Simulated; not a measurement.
# Y_Zn (0) in a 72-atom cell of ZnO (P6_3mc), part 2 of 2

Wanted: the geometry of Y_Zn at charge 0 in ZnO (P6_3mc), and the states that it brings. We take a cell of 72 host atoms with 1 Zn taken out and 1 Y put in.

Plane-wave PAW DFT, r2SCAN; relaxation and single points of a defect supercell.

So far: The starting structure; Relaxation, r2SCAN.

### 2. Relaxation, r2SCAN (continued)

Level of this step: plane-wave PAW DFT, r2SCAN; relaxation of all atoms of a defect supercell; PAW set soft_1.

The steps of the relaxation:

```csv
step,energy less that of the first step (eV),largest force component (eV/Å)
1,0.0000,3.5762
2,-1.7840,0.9741
3,-2.3471,0.0942
4,-2.3566,0.0592
5,-2.3574,0.0227
6,-2.3575,0.0047
```

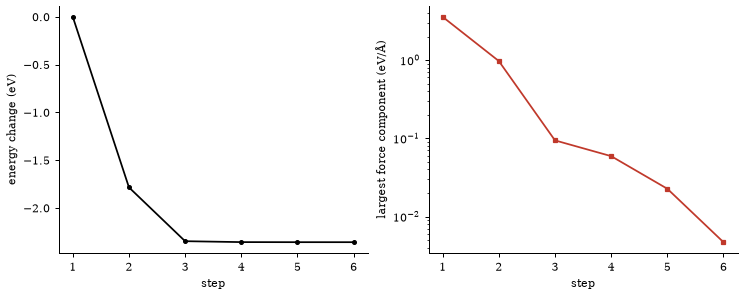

Energy and largest force along the relaxation.

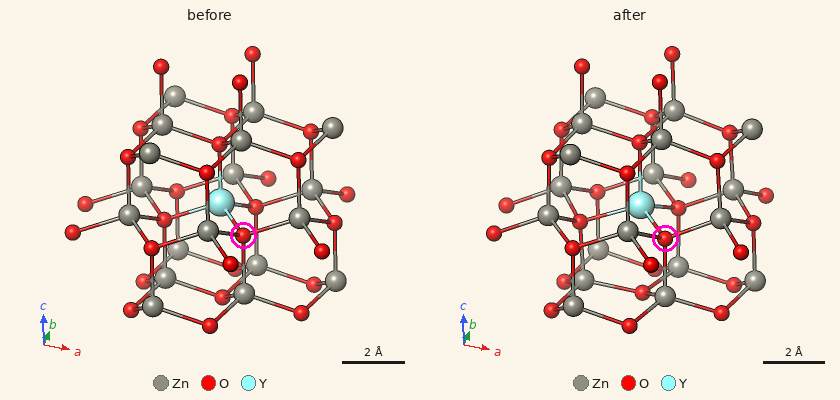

Before and after: the atoms that start within 5 Å of the centre. O35, which moves most, is ringed if it is among them.

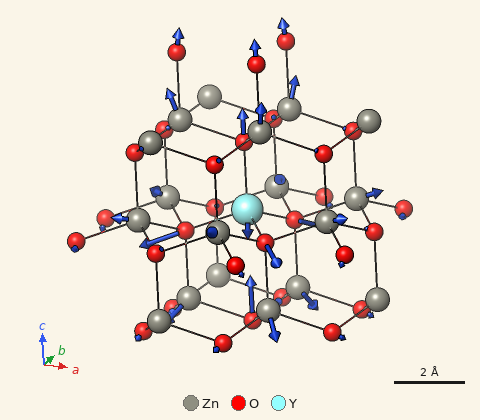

Displacements in the relaxation from the typed sites near the centre, exaggerated, the mean shift taken out; the longest in the cell stands for 0.18 Å.

The atoms that moved most (Å, from the sites as typed, ahead of the random displacement, the mean shift of all atoms taken out):

```csv
atom,dx,dy,dz,length
O35,0.145,-0.082,-0.055,0.175
O11,-0.142,-0.080,-0.057,0.173
O43,-0.001,0.160,-0.057,0.170
O36,0.000,-0.002,0.150,0.150
Zn33,0.070,-0.040,-0.081,0.115
Zn9,-0.068,-0.039,-0.081,0.113
Zn41,0.000,0.077,-0.081,0.112
O40,0.001,-0.001,0.105,0.105
```

The largest force component ends at 0.0047 eV/Å, within the tolerance of 0.02 eV/Å. The energy fell by 2.36 eV, counted from the randomly displaced start.

Neighbours of Y38 at the end:

```csv
atom,distance (Å)
O35,2.121
O11,2.122
O43,2.123
O40,2.153
O36,3.015
Zn33,3.262
Zn9,3.262
Zn41,3.263
Zn30,3.303
Zn6,3.306
Zn62,3.306
Zn14,3.307
Zn46,3.307
Zn70,3.310
```

### 3. Single point on the relaxed structure

Defect states can disperse in a cell of this size, so the energy is taken again at a 2×2×2 shifted mesh, on the relaxed structure. This run also reports how far each state near the gap is spread, and the spin density at the nuclei.

The sampling is now a 2×2×2 shifted mesh.

q0_M1.point/input.yaml reads:

```yaml
crystal:
  checkpoint: "../q0_M1.relax.run"
  host: checkpoint
basis:
  ecutwfc: 500
  xc_grid: 2
hamiltonian:
  xc: r2scan
  pseudopotentials: { kind: paw, paw: { folder: soft_1 } }
kpoints:
  mp_grid: { grid: [2, 2, 2], shift: [0.5, 0.5, 0.5] }
magnetization:
  spin_polarized: true
  initial_magnetization: 1
  spin_locking: { lock_magnetization: hard }
scf:
  occupations: { method: fermi_dirac, width: 0.01 }
  max_iter: 60
output:
  forces: true
  eigenvalues: true
  charged_corrections:
    epsilon: [5.3, 5.3, 5.34]
    static_epsilon: [10.07, 10.07, 10.93]
    defect_position: [0.444444, 0.555556, 0.500209]
  eigenstates: { localisation: true }
  populations: true
  efg: {}
  band_densities: [{ bands: [v1, v1] }, { bands: [c1, c1] }]
  write_density: true
  write_potential: true
  volumetric_format: npy
checkpoint:
  read: "../q0_M1.relax.run"
  write: "../q0_M1.point.run"
  compress: false
  write_wavefunctions: false
  write_every: 100000
```

Run with:

```
$ dft run input.yaml --threads 4 --pin off --max-ram 15073MiB --backend cpu --events-out ev --progress --plain --runs-dir out
```

Numbers of over 12 decimals in the logs are rounded to 6 here.

Output:

```text
[...]
crystal.checkpoint: the structure is that of <dir>, a `relax` run, at its step 6: its result, under r2scan at a charge of 0 e; 72 atoms read, 0 with a starting moment; crystal.structure_sha256 for this input is
Y: output.efg is read without spin–orbit coupling, which moves field gradients at and beside such atoms by some per cent and up to a factor of two; PAW files take it under magnetization.noncollinear and magnetization.spin_orbit
[...]
Crystal: 72 atoms, lattice volume = 850.248 Å³
Basis set: ecut = 500 eV, 21561 PW (Γ), exchange–correlation on 144×144×160 points (8 copies of the dense FFT grid, shifted against one another)
Bands: 396, of which v1, the nominal top of the filled ones, is band 324 counted from 1 (323 counted from 0)
Symmetry: 1 space group operations
[...]
k-points: 4 of 8 (time reversal used)
[...]
Stability of the state it starts from, as read at its close in the collinear treatment: not read, because the mixer in use, unlike msr1, does not test its closes by its own steps (another_mixer); its run was given moments
Starting moments: Σ|m| = 1 μB on 72 of 72 sites; this step starts from the density that it was given
[...]
SCF iter   9: F=-140754.804178 eV  HF=-140754.804178 eV  |F-HF|=2.91e-9  |Δ(HF+E_count)|=   9.20e-9  Δρ=1.37e-6 (↑1.37e-6 ↓1.36e-6)  dr2=4.07e-8  dr2_τ=5.36e-10  dr2_m=6.42e-10  M=1.000 μB ∫|m|=1.027 μB  ethr=1.55e-11  ⟨swp⟩=7.0  Hψ=16306  notcnv=0
SCF 1 converged in 9 iterations: F = -140754.804178 eV  dr2 = 4.07e-8
[...]
this state was not tested for a lower state beside it, because the mixer in use, unlike msr1, does not test its closes by its own steps (another_mixer; see scf.mixing.algorithm and scf.lower_state_search)
SCF converged after 9 iterations
Magnetization: 1.0000 μB (324.0000 up, 323.0000 down)
Absolute magnetization: 1.0398 μB (∫|ρ↑−ρ↓|, with the PAW one-centre terms)
[...]
Per-site moments (μB) at R_I (Å): [(0.00196314, 0.809102), (0.00189726, 0.809355), (0.010642, 0.810597), [... 69 left out ...]
Free energy (F): -140754.804178 eV
[...]
Internal energy: -140754.804178 eV  (E = F + TS)
E sigma→0 (E₀):  -140754.804178 eV
Fermi energy:    9.471988 (↑ 10.121567, ↓ 8.140756) eV
[...]
--- Forces (eV/Å), atoms counted from 1 ---
  atom   1  Zn    -0.00974861     0.00582604     0.00395370
  atom   2  Zn     0.00950221    -0.00500397     0.00786742
  [... 8 atoms left out ...]
  atom  11  O      0.01603695    -0.01640620     0.01038251
  [... 1 atom left out ...]
  atom  13  Zn    -0.00699408     0.00390309     0.01141169
  [... 21 atoms left out ...]
  atom  35  O     -0.01014173    -0.00494123    -0.01339115
  atom  36  O      0.00489026    -0.00061665     0.00922889
  atom  37  Zn    -0.00541594     0.00285422     0.00698074
  atom  38  Y     -0.00872896     0.02500835    -0.02049826
  [... 1 atom left out ...]
  atom  40  O      0.00133024     0.00103890    -0.00669825
  [... 2 atoms left out ...]
  atom  43  O      0.01591395    -0.00886419     0.01516646
  [... 1 atom left out ...]
  atom  45  Zn    -0.00825751     0.00404807     0.00670157
  atom  46  Zn     0.00554235     0.00512584     0.00667254
  [... 26 atoms left out ...]
  max |Σ_I F_I| component: 2.68e-2 eV/Å
--- PAW observables at the nuclei: V_zz in 10²¹ V/m², potentials from the cell's mean, atoms counted from 1 ---
  [... 20 lines on atoms farther from the defect left out ...]
  atom  11  O  V_zz =    -5.159656   η = 0.1176   by run symmetry: allowed
            electrostatic potential = -624.203293 V   contact ρ = 2155.680677 e/Å³   contact ρ_s (e/Å³): all electrons +0.324515, valence +0.319470
  [... 2 lines on atoms farther from the defect left out ...]
  atom  13  Zn V_zz =    +1.938559   η = 0.5806   by run symmetry: allowed
[...]
atom  35  O  V_zz =    -5.123402   η = 0.1100   by run symmetry: allowed
[...]
atom  36  O  V_zz =    -0.149404   η = 0.8598   by run symmetry: allowed
[...]
atom  37  Zn V_zz =    +2.027292   η = 0.5257   by run symmetry: allowed
[...]
atom  38  Y  V_zz =    +1.981217   η = 0.1523   by run symmetry: allowed
[...]
atom  40  O  V_zz =    -4.679971   η = 0.0236   by run symmetry: allowed
[...]
atom  43  O  V_zz =    -5.135767   η = 0.1175   by run symmetry: allowed
[...]
atom  45  Zn V_zz =    +1.938939   η = 0.5857   by run symmetry: allowed
[...]
atom  46  Zn V_zz =    +1.992296   η = 0.9402   by run symmetry: allowed
[...]
--- Band table (eV; the first three rows and the last of 8) ---
[...]
[... further k-points left out ...]
--- Löwdin populations: 72 sites ---
  site symbol       q [e]    m [muB]
     0     Zn     10.5285     0.0161
     1     Zn     10.5312     0.0158
  [... 8 atoms left out ...]
    10      O      7.1164     0.0081
  [... 1 atom left out ...]
    12     Zn     10.5275     0.0168
  [... 21 atoms left out ...]
    34      O      7.1165     0.0081
    35      O      7.2877     0.0111
    36     Zn     10.5269     0.0163
    37      Y     10.0494     0.0309
  [... 1 atom left out ...]
    39      O      7.1250     0.0099
  [... 2 atoms left out ...]
    42      O      7.1165     0.0081
  [... 1 atom left out ...]
    44     Zn     10.5276     0.0169
    45     Zn     10.5226     0.0154
  [... 26 atoms left out ...]
  spilling = 0.009024 (of n_electrons = 647.000000)
--- Band densities, each state counted as filled ---
  window                                       electrons  max residual (eV)  cut levels
  bands: [v1, v1]                    1.000000 + 1.000000             2.1e-4           0
  bands: [c1, c1]                    1.000000 + 1.000000             2.1e-4           0
```

Elapsed: 9.2 min, on 4 threads of Arm Neoverse V1, shared host; peak memory 8.3 GiB.

The column dr2 measures how far the density is from self-consistency, as an energy; F and HF (Harris–Foulkes) agree once it is small.

Under r2SCAN at a 2×2×2 shifted mesh the largest force component on this structure is 0.03 eV/Å.

From eigenstates.tsv, first k-point; energies on the run's zero. The participation number counts the atoms that a state is spread over, of 72; bands count from 0.

```csv
spin,band,energy (eV),occupation,participation,largest share on,share
down,317,6.671,1.00,51.7,O4,0.04
down,318,6.733,1.00,55.5,O15,0.04
down,319,6.745,1.00,53.0,O60,0.03
down,320,6.753,1.00,54.4,O44,0.04
down,321,6.888,1.00,55.8,O51,0.03
down,322,6.961,1.00,53.1,O55,0.03
down,323,9.790,0.00,70.8,O48,0.02
down,324,10.651,0.00,59.0,Zn22,0.03
down,325,10.682,0.00,58.9,Zn13,0.03
down,326,10.954,0.00,69.7,O64,0.02
down,327,11.567,0.00,57.1,O3,0.03
up,318,6.715,1.00,55.5,O15,0.04
up,319,6.728,1.00,52.9,O60,0.03
up,320,6.735,1.00,54.5,O44,0.04
up,321,6.870,1.00,55.9,O51,0.03
up,322,6.945,1.00,53.2,O55,0.03
up,323,9.747,1.00,70.8,O24,0.02
up,324,10.608,0.00,59.0,Zn22,0.03
up,325,10.641,0.00,58.9,Zn13,0.03
up,326,10.914,0.00,69.6,O64,0.02
up,327,11.526,0.00,57.0,O3,0.03
up,328,11.560,0.00,57.8,O52,0.03
```

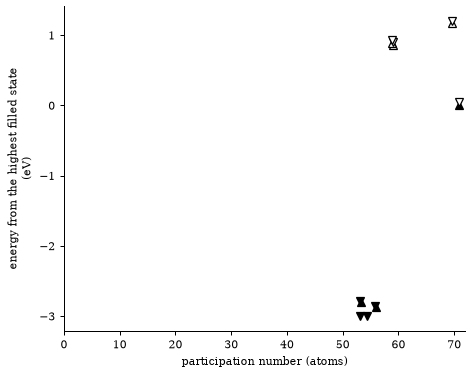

States next to the filling edge at the first k-point: energy against spread. Filled marks are occupied, open marks empty; triangles up and down are the spins.

Löwdin populations of the atoms near the centre, and their excess over far atoms of the same element, which can also hold differences between inequivalent host sites (the log counts sites from 0):

```csv
atom,distance from the centre (Å),electrons,excess
Y38,0.08,10.049,-
O40,2.08,7.125,-0.194
O43,2.14,7.116,-0.203
O11,2.15,7.116,-0.203
O35,2.15,7.116,-0.203
O36,3.09,7.288,-0.032
Zn45,3.29,10.528,-0.004
Zn13,3.29,10.527,-0.005
```

The atoms' spheres hold 0.42 of the 1 μB, none over 0.02 μB.

Contact couplings A = (2/3) μ0 ge μB gN μN ρs / (2S h), for each element's most abundant magnetic isotope:

```csv
atom,isotope,distance from the centre (Å),contact spin density (e/Å³),A (MHz)
O19,17O,3.78,0.518,-46.5
O3,17O,3.78,0.513,-46.1
O67,17O,3.77,0.512,-46.0
O8,17O,3.78,0.509,-45.7
O72,17O,3.78,0.509,-45.7
O24,17O,5.93,0.508,-45.6
O16,17O,3.78,0.507,-45.5
O48,17O,3.78,0.506,-45.5
O32,17O,3.78,0.496,-44.5
O64,17O,3.78,0.496,-44.5
```

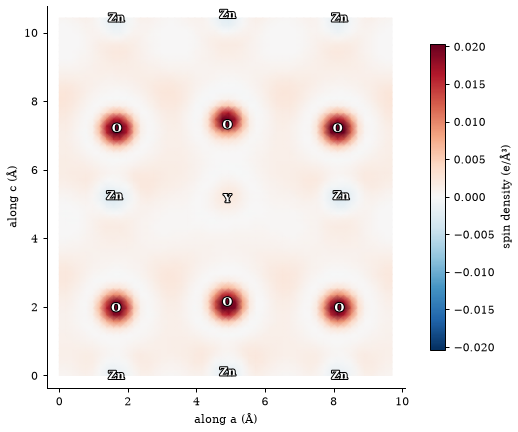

Spin density in the ac plane at fractional y = 0.556, through the centre, with atoms of Zn and O and Y within 0.45 Å of it.

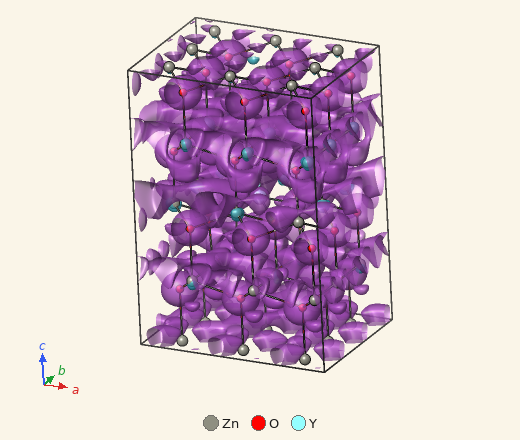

Surfaces of spin density = ±0.0015 e/Å³, which hold about 50 % of the integral of its size. The two colours are the two signs.

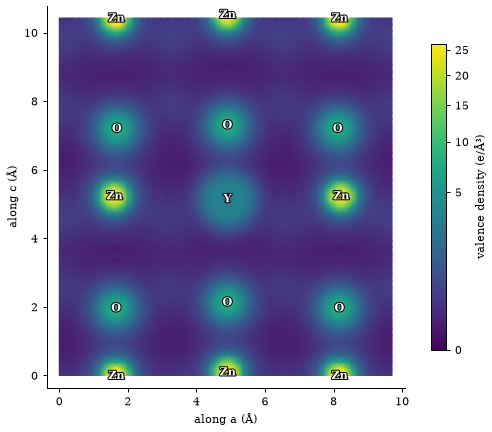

Valence density in the ac plane at fractional y = 0.556, through the centre, with atoms of Zn and O and Y within 0.45 Å of it. It is the smooth field of the valence electrons, not physical close to the nuclei. The colour scale is stretched toward low values.

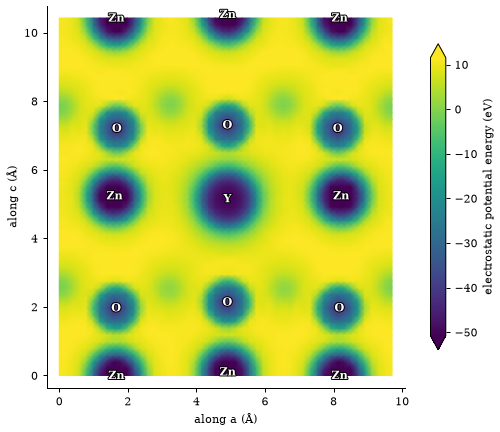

Electrostatic potential energy in the ac plane at fractional y = 0.556, through the centre, with atoms of Zn and O and Y within 0.45 Å of it. With pseudopotentials it is smooth inside the atoms' cores, unlike the true potential.

### 4. What came out

```json
{
 "charge": "0",
 "total moment": "1.00 μB, locked in the input",
 "energy gained in the first finished relaxation of this state as set up": "2.36 eV, from the randomly displaced start",
 "largest displacement from the ideal sites": "0.18 Å",
 "neighbours of Y38": "O 2.12, O 2.12, O 2.12, O 2.15, O 3.01, Zn 3.26, Zn 3.26, Zn 3.26, Zn 3.30, Zn 3.31, Zn 3.31, Zn 3.31, Zn 3.31, Zn 3.31 Å",
 "move of Y38 off its site": "0.07 Å",
 "states at the filling edge": "highest filled above lowest empty"
}
```

**Reading.** At charge 0 the cell relaxes by 2.36 eV from its start (a figure that depends in part on that start) in its first finished relaxation; after the last one (r2SCAN) atoms stand up to 0.18 Å from the ideal sites. The energy fell by 2.357 eV from the randomly displaced start; against the sites as typed, O35 ends farthest off, by 0.18 Å, once the mean shift is taken out. Under r2SCAN at a 2×2×2 shifted mesh, the highest filled level lies above the lowest empty one, over k-points or spin channels, under a smearing of 0.01 eV. Under r2SCAN the spin or a carrier reads as spread out; as far as it is, those hyperfine couplings shrink as the cell grows and aren't those of a centre alone. Keep in mind: r2SCAN makes the gap too small and tends to spread out bound carriers.

[Logs are printed without paths, hosts, clocks, repeated set-up lines and the standing remarks that a program may print on its own settings, such as how far it seeks lower states.]

[Hosts, paths, dates, database ids (printed as entryN), source tags and the programs' standing remarks are cut or masked in the printed files.]

[A defect's name tells the site on which it was built; relaxed atoms can leave that site.]

[For some hosts the program warned that the k-mesh of the response run may be too coarse for force constants and the static dielectric constant; such warnings are not shown here.]
